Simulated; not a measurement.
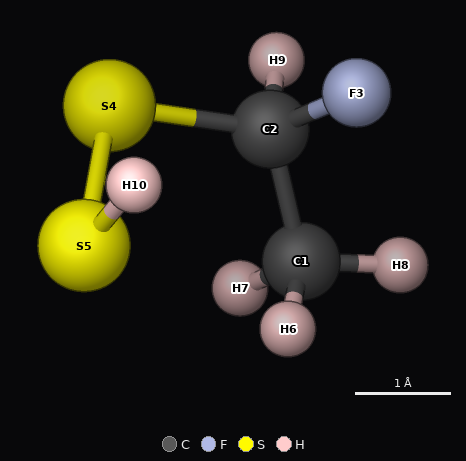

The input geometry (ball-and-stick view, seen at a tilt; atoms are numbered from 1 in the order of the input). Bond lengths as drawn: C–C 1.50 Å, C–F 1.38 Å, C–H 1.09 to 1.10 Å, C–S 1.81 Å, H–S 1.35 Å and S–S 2.04 Å.

# Run report: C2H5FS2, molecular dynamics (part 1 of 2)

The run: molecular dynamics of C2H5FS2, SMILES CC(F)SS. Method and program: RKS revPBE/6-31G*.

The geometry comes from this level: PBE0-D4/def2-TZVP. Figures and captions count atoms from 1; the log counts them from 0 in places.

**Input**
```yaml
crystal:
  periodic: [false, false, false]
  atoms:
    - {symbol: C, position_ang: [-0.540923, 0.073234, 1.081849]}
    - {symbol: C, position_ang: [0.200154, -0.805060, 0.114819]}
    - {symbol: F, position_ang: [1.557718, -0.649035, 0.309394]}
    - {symbol: S, position_ang: [-0.218634, -0.570339, -1.630825]}
    - {symbol: S, position_ang: [-0.018591, 1.435223, -1.928983]}
    - {symbol: H, position_ang: [-0.347049, 1.124331, 0.863811]}
    - {symbol: H, position_ang: [-1.613373, -0.111539, 1.012379]}
    - {symbol: H, position_ang: [-0.205937, -0.144516, 2.097885]}
    - {symbol: H, position_ang: [-0.033629, -1.866071, 0.268040]}
    - {symbol: H, position_ang: [1.303465, 1.462673, -2.185471]}
basis:
  gaussian: {orbitals: "6-31G*"}
hamiltonian: {xc: {name: revPBE}}
md: {timestep: 0.5 fs, n_steps: 30, ensemble: nvt_nose_hoover, temperature: 1500, initial_velocities: maxwell_boltzmann, seed: 166}
```

Run on 4 threads of AMD EPYC, 23 GiB of memory available, shared host.

Command:
```bash
dft run in.yaml --threads 4 --pin off --events-out ev --progress --plain --max-ram 10444MiB
```

**What the program printed**
```
Functional definition: revPBE
  name "revPBE"
  cite "Zhang & Yang, Phys. Rev. Lett. 80, 890 (1998) doi:10.1103/PhysRevLett.80.890"
  cite "Perdew, Burke & Ernzerhof, Phys. Rev. Lett. 77, 3865 (1996) doi:10.1103/PhysRevLett.77.3865"
  parameter kappa = 1.245
  parameter beta = 0.06672455060314922
  exchange = pbe_x(kappa = kappa, mu = beta*pi^2/3)
  correlation = pbe_c(beta = beta)
1106 factors; their error is unknown
mean field evaluation 1: about -26531.9199 eV, gradient 4.4e1 eV
mean field evaluation 2: about -26527.3822 eV, gradient 6.0e1 eV
mean field evaluation 4: about -26536.4453 eV, gradient 3.5e0 eV
mean field evaluation 8: about -26536.3952 eV, gradient 3.4e-1 eV
mean field evaluation 16: about -26536.3955 eV, gradient 3.4e-5 eV
mean field -26536.39547582 eV, -975.1945467214 hartree, gradient 3.4e-5 eV, S^2 0.000000; 0 other end points of the search recorded, 0 dependent functions left out
the calculation of the forces begins
reference -26536.39550935 eV, -975.1945479537 hartree; 29, 29 occupied and 64, 64 virtual orbitals, 1106 factors
md step     0: t =     0.00 fs  T =  1500.0 K  F+E_penalty+E_count = -26536.39547582 eV  E_kin = 1.551120 eV  conserved = -26534.84435583 eV  (28 SCF iters)
these checks for a lower state are left out or cut short: starts, cluster_reference, orbital_swaps, neighbouring_geometries, increment
1106 factors; their error is unknown
mean field -26536.37775494 eV, -975.1938954912 hartree, gradient 8.0e-6 eV, S^2 0.000000; 0 other end points of the search recorded, 0 dependent functions left out
the calculation of the forces begins
reference -26536.37778855 eV, -975.1938967263 hartree; 29, 29 occupied and 64, 64 virtual orbitals, 1106 factors
md step     1: t =     0.50 fs  T =  1483.1 K  F+E_penalty+E_count = -26536.37775494 eV  E_kin = 1.533695 eV  conserved = -26534.84406042 eV  (31 SCF iters)
[... from here on the SCF iterations and repeated set-up lines of each step are left out, up to the last step ...]
md step     2: t =     1.00 fs  T =  1411.5 K  F+E_penalty+E_count = -26536.30257459 eV  E_kin = 1.459635 eV  conserved = -26534.84294127 eV  (32 SCF iters)
md step     3: t =     1.50 fs  T =  1301.4 K  F+E_penalty+E_count = -26536.18714779 eV  E_kin = 1.345717 eV  conserved = -26534.84143770 eV  (32 SCF iters)
md step     4: t =     2.00 fs  T =  1174.4 K  F+E_penalty+E_count = -26536.05456872 eV  E_kin = 1.214468 eV  conserved = -26534.84012130 eV  (32 SCF iters)
md step     5: t =     2.50 fs  T =  1050.1 K  F+E_penalty+E_count = -26535.92521147 eV  E_kin = 1.085864 eV  conserved = -26534.83939266 eV  (31 SCF iters)
md step     6: t =     3.00 fs  T =   939.5 K  F+E_penalty+E_count = -26535.81068876 eV  E_kin = 0.971509 eV  conserved = -26534.83926152 eV  (32 SCF iters)
md step     7: t =     3.50 fs  T =   845.4 K  F+E_penalty+E_count = -26535.71351175 eV  E_kin = 0.874223 eV  conserved = -26534.83942192 eV  (32 SCF iters)
md step     8: t =     4.00 fs  T =   766.0 K  F+E_penalty+E_count = -26535.63142316 eV  E_kin = 0.792077 eV  conserved = -26534.83954273 eV  (32 SCF iters)
md step     9: t =     4.50 fs  T =   699.3 K  F+E_penalty+E_count = -26535.56233092 eV  E_kin = 0.723122 eV  conserved = -26534.83948212 eV  (31 SCF iters)
md step    10: t =     5.00 fs  T =   645.7 K  F+E_penalty+E_count = -26535.50662562 eV  E_kin = 0.667685 eV  conserved = -26534.83930220 eV  (32 SCF iters)
md step    11: t =     5.50 fs  T =   607.1 K  F+E_penalty+E_count = -26535.46651601 eV  E_kin = 0.627825 eV  conserved = -26534.83915351 eV  (32 SCF iters)
md step    12: t =     6.00 fs  T =   585.4 K  F+E_penalty+E_count = -26535.44394449 eV  E_kin = 0.605362 eV  conserved = -26534.83915985 eV  (32 SCF iters)
md step    13: t =     6.50 fs  T =   580.4 K  F+E_penalty+E_count = -26535.43879674 eV  E_kin = 0.600148 eV  conserved = -26534.83935641 eV  (32 SCF iters)
md step    14: t =     7.00 fs  T =   589.5 K  F+E_penalty+E_count = -26535.44839872 eV  E_kin = 0.609580 eV  conserved = -26534.83967636 eV  (32 SCF iters)
md step    15: t =     7.50 fs  T =   608.8 K  F+E_penalty+E_count = -26535.46850971 eV  E_kin = 0.629558 eV  conserved = -26534.83998185 eV  (32 SCF iters)
md step    16: t =     8.00 fs  T =   634.8 K  F+E_penalty+E_count = -26535.49532571 eV  E_kin = 0.656417 eV  conserved = -26534.84013654 eV  (32 SCF iters)
md step    17: t =     8.50 fs  T =   666.1 K  F+E_penalty+E_count = -26535.52739883 eV  E_kin = 0.688756 eV  conserved = -26534.84009641 eV  (51 SCF iters)
md step    18: t =     9.00 fs  T =   703.9 K  F+E_penalty+E_count = -26535.56613893 eV  E_kin = 0.727890 eV  conserved = -26534.83996125 eV  (32 SCF iters)
md step    19: t =     9.50 fs  T =   750.7 K  F+E_penalty+E_count = -26535.61420504 eV  E_kin = 0.776283 eV  conserved = -26534.83992851 eV  (32 SCF iters)
md step    20: t =    10.00 fs  T =   807.2 K  F+E_penalty+E_count = -26535.67254486 eV  E_kin = 0.834728 eV  conserved = -26534.84015896 eV  (32 SCF iters)
md step    21: t =    10.50 fs  T =   870.4 K  F+E_penalty+E_count = -26535.73802186 eV  E_kin = 0.900082 eV  conserved = -26534.84066312 eV  (32 SCF iters)
md step    22: t =    11.00 fs  T =   933.4 K  F+E_penalty+E_count = -26535.80332706 eV  E_kin = 0.965211 eV  conserved = -26534.84126892 eV  (32 SCF iters)
md step    23: t =    11.50 fs  T =   987.8 K  F+E_penalty+E_count = -26535.85956093 eV  E_kin = 1.021486 eV  conserved = -26534.84170472 eV  (32 SCF iters)
md step    24: t =    12.00 fs  T =  1027.5 K  F+E_penalty+E_count = -26535.90017445 eV  E_kin = 1.062537 eV  conserved = -26534.84178553 eV  (32 SCF iters)
md step    25: t =    12.50 fs  T =  1050.9 K  F+E_penalty+E_count = -26535.92357055 eV  E_kin = 1.086692 eV  conserved = -26534.84157788 eV  (32 SCF iters)
md step    26: t =    13.00 fs  T =  1059.9 K  F+E_penalty+E_count = -26535.93211217 eV  E_kin = 1.096039 eV  conserved = -26534.84134990 eV  (32 SCF iters)
md step    27: t =    13.50 fs  T =  1056.9 K  F+E_penalty+E_count = -26535.92838906 eV  E_kin = 1.092966 eV  conserved = -26534.84129460 eV  (32 SCF iters)
md step    28: t =    14.00 fs  T =  1042.1 K  F+E_penalty+E_count = -26535.91252514 eV  E_kin = 1.077652 eV  conserved = -26534.84135165 eV  (32 SCF iters)
md step    29: t =    14.50 fs  T =  1014.3 K  F+E_penalty+E_count = -26535.88305734 eV  E_kin = 1.048840 eV  conserved = -26534.84130640 eV  (32 SCF iters)
these checks for a lower state are left out or cut short: starts, cluster_reference, orbital_swaps, neighbouring_geometries, increment
1106 factors; their error is unknown
mean field -26535.84004458 eV, -975.1741349998 hartree, gradient 1.0e-5 eV, S^2 0.000000; 0 other end points of the search recorded, 0 dependent functions left out
the calculation of the forces begins
reference -26535.84007926 eV, -975.1741362745 hartree; 29, 29 occupied and 64, 64 virtual orbitals, 1106 factors
1106 factors; their error is unknown
mean field evaluation 256: about -26535.8398 eV, gradient 3.3e-1 eV
mean field -26535.84004458 eV, -975.1741349998 hartree, gradient 1.0e-5 eV, S^2 0.000000; 1 other end points of the search recorded, 0 dependent functions left out
the calculation of the forces begins
reference -26535.84007926 eV, -975.1741362745 hartree; 29, 29 occupied and 64, 64 virtual orbitals, 1106 factors
md step    30: t =    15.00 fs  T =   973.5 K  F+E_penalty+E_count = -26535.84004458 eV  E_kin = 1.006725 eV  conserved = -26534.84101580 eV  (51 SCF iters)
```

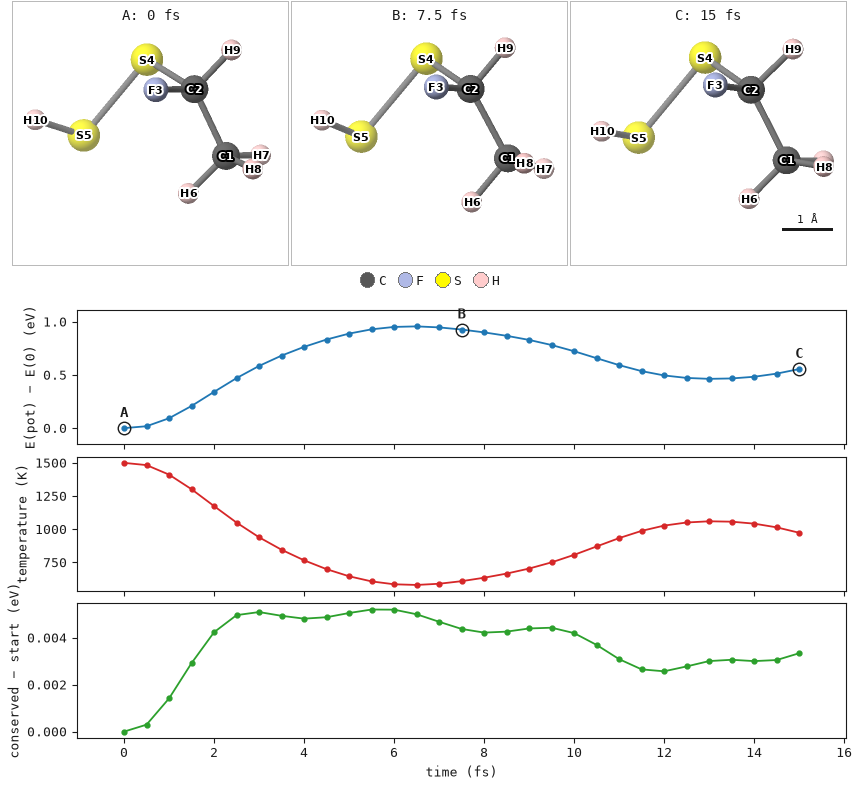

Frames of the molecular dynamics (ball-and-stick, seen at a tilt) above the curves, on which the letters mark them. The trajectory kept here has 31 frames over 15 fs. The temperature starts at 1500 K, ranges from 580 to 1500 K and averages 887 K over the second half. The potential energy ends 0.555 eV above its first value. The conserved quantity stays within 0.0052 eV. After an unweighted best fit of the last frame on the first, the root-mean-square displacement is 0.14 Å, and S5 has moved furthest (0.24 Å).

```
Total energy: -26535.84007926 eV, -975.1741362745 hartree
Atom 0 at    -0.591292     0.123902     1.161068 Å, force     1.217123    -2.068020     0.731928 eV/Å
Atom 1 at     0.192319    -0.775383     0.092780 Å, force     0.133352    -2.203430     2.719974 eV/Å
Atom 2 at     1.641591    -0.769510     0.357501 Å, force    -1.562907     0.655028    -0.301080 eV/Å
Atom 3 at    -0.191139    -0.614943    -1.627497 Å, force    -0.160288     0.820464    -0.790263 eV/Å
Atom 4 at    -0.067513     1.522595    -2.008210 Å, force     1.487499    -0.817483     0.434216 eV/Å
Atom 5 at    -0.330617     1.171898     1.005563 Å, force    -0.056762     0.258486     0.356620 eV/Å
Atom 6 at    -1.664933    -0.063949     1.158536 Å, force    -0.503974     0.217599    -0.926064 eV/Å
Atom 7 at    -0.386424    -0.303476     2.220803 Å, force     0.606711     0.990884    -1.339272 eV/Å
Atom 8 at    -0.068630    -1.918085     0.315871 Å, force     0.136732     1.898780    -0.553684 eV/Å
Atom 9 at     1.348308     1.531524    -1.818165 Å, force    -1.297486     0.247692    -0.332374 eV/Å
Dipole moment:    -0.151506     0.016913     0.269632 e Å
```

**Trajectory as extended XYZ (Å, eV, eV/Å), 31 frames, from step=0 to step=30**
```
10
Properties=species:S:1:pos:R:3:forces:R:3 step=0 time_fs=0.0 energy=-26536.39548 temperature=1500.0
C    -0.5409    0.0732    1.0818   -0.1882   0.0762   0.1592
C     0.2002   -0.8051    0.1148   -0.0534  -0.2969   0.2327
F     1.5577   -0.6490    0.3094    0.8689   0.1643   0.1412
S    -0.2186   -0.5703   -1.6308   -0.4120  -0.8239  -0.6840
S    -0.0186    1.4352   -1.9290   -0.2788   0.8683  -0.1540
H    -0.3470    1.1243    0.8638    0.0546   0.3733  -0.0149
H    -1.6134   -0.1115    1.0124   -0.4004  -0.0235   0.0260
H    -0.2059   -0.1445    2.0979    0.1126  -0.0606   0.3644
H    -0.0336   -1.8661    0.2680   -0.1766  -0.3987   0.0478
H     1.3035    1.4627   -2.1855    0.4732   0.1213  -0.1183
10
Properties=species:S:1:pos:R:3:forces:R:3 step=1 time_fs=0.5 energy=-26536.37776 temperature=1483.1
C    -0.5505    0.0751    1.0826    0.9178  -0.1612   0.4324
C     0.2092   -0.8021    0.1145   -0.7058  -0.7410   0.1958
F     1.5577   -0.6539    0.3100    1.0279   0.2117   0.2165
S    -0.2174   -0.5719   -1.6296   -0.4130  -0.7234  -0.7161
S    -0.0213    1.4381   -1.9314    0.3486   0.7667  -0.2581
H    -0.3457    1.1204    0.8890    0.1292   0.6548  -0.1765
H    -1.6073   -0.0862    1.0197   -1.0295  -0.2507   0.0175
H    -0.1761   -0.1464    2.0916   -0.1387  -0.0605   0.2339
H    -0.0419   -1.8805    0.2498   -0.0204   0.1245   0.0815
H     1.3283    1.4487   -2.1723   -0.1162   0.1790  -0.0270
10
Properties=species:S:1:pos:R:3:forces:R:3 step=2 time_fs=1.0 energy=-26536.30258 temperature=1411.5
C    -0.5600    0.0769    1.0834    2.0211  -0.3611   0.7035
C     0.2181   -0.7993    0.1142   -1.3601  -1.1276   0.1310
F     1.5578   -0.6587    0.3107    1.1966   0.2574   0.2928
S    -0.2161   -0.5734   -1.6285   -0.4118  -0.6244  -0.7475
S    -0.0241    1.4410   -1.9338    0.9054   0.6553  -0.3331
H    -0.3441    1.1181    0.9138    0.1945   0.8732  -0.3161
H    -1.6037   -0.0614    1.0270   -1.6276  -0.4512   0.0150
H    -0.1466   -0.1484    2.0858   -0.4131  -0.0534   0.0838
H    -0.0503   -1.8946    0.2317    0.1320   0.5867   0.1334
H     1.3529    1.4352   -2.1592   -0.6371   0.2451   0.0373
10
Properties=species:S:1:pos:R:3:forces:R:3 step=3 time_fs=1.5 energy=-26536.18715 temperature=1301.4
C    -0.5690    0.0787    1.0844    3.0026  -0.5029   0.9389
C     0.2268   -0.7968    0.1140   -1.9979  -1.4354   0.0423
F     1.5581   -0.6635    0.3114    1.3724   0.3007   0.3687
S    -0.2149   -0.5751   -1.6274   -0.4081  -0.5272  -0.7784
S    -0.0267    1.4440   -1.9362    1.3733   0.5387  -0.3802
H    -0.3420    1.1178    0.9378    0.2401   0.9986  -0.4309
H    -1.6041   -0.0378    1.0344   -2.0872  -0.6084   0.0217
H    -0.1181   -0.1505    2.0803   -0.6948  -0.0439  -0.0589
H    -0.0583   -1.9073    0.2139    0.2714   0.9647   0.2008
H     1.3760    1.4223   -2.1460   -1.0718   0.3150   0.0760
10
Properties=species:S:1:pos:R:3:forces:R:3 step=4 time_fs=2.0 energy=-26536.05457 temperature=1174.4
C    -0.5774    0.0803    1.0856    3.7444  -0.5710   1.1181
C     0.2350   -0.7945    0.1137   -2.6031  -1.6589  -0.0638
F     1.5586   -0.6683    0.3121    1.5510   0.3412   0.4428
S    -0.2137   -0.5767   -1.6264   -0.4021  -0.4320  -0.8091
S    -0.0293    1.4471   -1.9387    1.7490   0.4217  -0.4034
H    -0.3393    1.1199    0.9608    0.2576   1.0140  -0.5218
H    -1.6094   -0.0155    1.0418   -2.3042  -0.7151   0.0384
H    -0.0912   -0.1527    2.0746   -0.9671  -0.0355  -0.1736
H    -0.0657   -1.9177    0.1966    0.3921   1.2511   0.2794
H     1.3965    1.4101   -2.1326   -1.4177   0.3845   0.0930
10
Properties=species:S:1:pos:R:3:forces:R:3 step=5 time_fs=2.5 energy=-26535.92521 temperature=1050.1
C    -0.5851    0.0819    1.0870    4.1708  -0.5565   1.2348
C     0.2427   -0.7925    0.1135   -3.1615  -1.8016  -0.1799
F     1.5592   -0.6730    0.3129    1.7268   0.3783   0.5135
S    -0.2126   -0.5784   -1.6254   -0.3939  -0.3386  -0.8402
S    -0.0317    1.4501   -1.9412    2.0376   0.3080  -0.4075
H    -0.3360    1.1245    0.9825    0.2425   0.9195  -0.5931
H    -1.6202    0.0050    1.0494   -2.2182  -0.7759   0.0624
H    -0.0667   -0.1550    2.0685   -1.2148  -0.0310  -0.2475
H    -0.0721   -1.9251    0.1800    0.4908   1.4474   0.3647
H     1.4136    1.3988   -2.1189   -1.6800   0.4504   0.0929
10
Properties=species:S:1:pos:R:3:forces:R:3 step=6 time_fs=3.0 energy=-26535.81069 temperature=939.5
C    -0.5919    0.0833    1.0886    4.2763  -0.4604   1.2936
C     0.2498   -0.7909    0.1132   -3.6610  -1.8698  -0.2987
F     1.5601   -0.6777    0.3138    1.8929   0.4117   0.5792
S    -0.2115   -0.5802   -1.6245   -0.3841  -0.2470  -0.8723
S    -0.0340    1.4532   -1.9437    2.2475   0.2004  -0.3970
H    -0.3321    1.1312    1.0028    0.1953   0.7315  -0.6503
H    -1.6363    0.0236    1.0571   -1.8387  -0.8044   0.0878
H    -0.0451   -0.1574    2.0618   -1.4266  -0.0317  -0.2755
H    -0.0774   -1.9291    0.1642    0.5659   1.5594   0.4530
H     1.4267    1.3886   -2.1051   -1.8675   0.5102   0.0803
10
Properties=species:S:1:pos:R:3:forces:R:3 step=7 time_fs=3.5 energy=-26535.71351 temperature=845.4
C    -0.5979    0.0847    1.0905    4.1215  -0.2944   1.3044
C     0.2561   -0.7897    0.1128   -4.0907  -1.8694  -0.4135
F     1.5612   -0.6823    0.3147    2.0418   0.4413   0.6383
S    -0.2104   -0.5819   -1.6237   -0.3728  -0.1571  -0.9060
S    -0.0361    1.4563   -1.9463    2.3870   0.1007  -0.3755
H    -0.3278    1.1398    1.0216    0.1216   0.4776  -0.6982
H    -1.6568    0.0403    1.0649   -1.2407  -0.8160   0.1080
H    -0.0268   -0.1599    2.0545   -1.5952  -0.0383  -0.2573
H    -0.0813   -1.9293    0.1496    0.6163   1.5929   0.5413
H     1.4353    1.3797   -2.0911   -1.9888   0.5627   0.0586
10
Properties=species:S:1:pos:R:3:forces:R:3 step=8 time_fs=4.0 energy=-26535.63142 temperature=766.0
C    -0.6030    0.0859    1.0926    3.8008  -0.0801   1.2756
C     0.2616   -0.7889    0.1124   -4.4410  -1.8036  -0.5180
F     1.5626   -0.6869    0.3157    2.1653   0.4671   0.6894
S    -0.2093   -0.5837   -1.6229   -0.3605  -0.0688  -0.9417
S    -0.0380    1.4594   -1.9488    2.4623   0.0100  -0.3459
H    -0.3231    1.1494    1.0387    0.0300   0.1904  -0.7398
H    -1.6803    0.0551    1.0731   -0.5317  -0.8220   0.1181
H    -0.0124   -0.1624    2.0465   -1.7161  -0.0510  -0.1953
H    -0.0838   -1.9257    0.1362    0.6410   1.5514   0.6270
H     1.4392    1.3720   -2.0769   -2.0499   0.6066   0.0307
10
Properties=species:S:1:pos:R:3:forces:R:3 step=9 time_fs=4.5 energy=-26535.56233 temperature=699.3
C    -0.6074    0.0872    1.0951    3.4053   0.1562   1.2118
C     0.2663   -0.7884    0.1118   -4.7032  -1.6719  -0.6064
F     1.5643   -0.6914    0.3168    2.2561   0.4893   0.7310
S    -0.2083   -0.5854   -1.6222   -0.3476   0.0179  -0.9799
S    -0.0397    1.4625   -1.9515    2.4763  -0.0710  -0.3102
H    -0.3184    1.1595    1.0540   -0.0694  -0.0999  -0.7761
H    -1.7051    0.0679    1.0815    0.1856  -0.8274   0.1159
H    -0.0021   -0.1651    2.0381   -1.7872  -0.0701  -0.0932
H    -0.0847   -1.9184    0.1243    0.6382   1.4356   0.7082
H     1.4382    1.3659   -2.0627   -2.0540   0.6413  -0.0012
```

The run behind this (10 atoms in its input) took 24 s of wall time on 4 threads of AMD EPYC 7B13. The machine was shared, so the time is rough. The program was a development build.
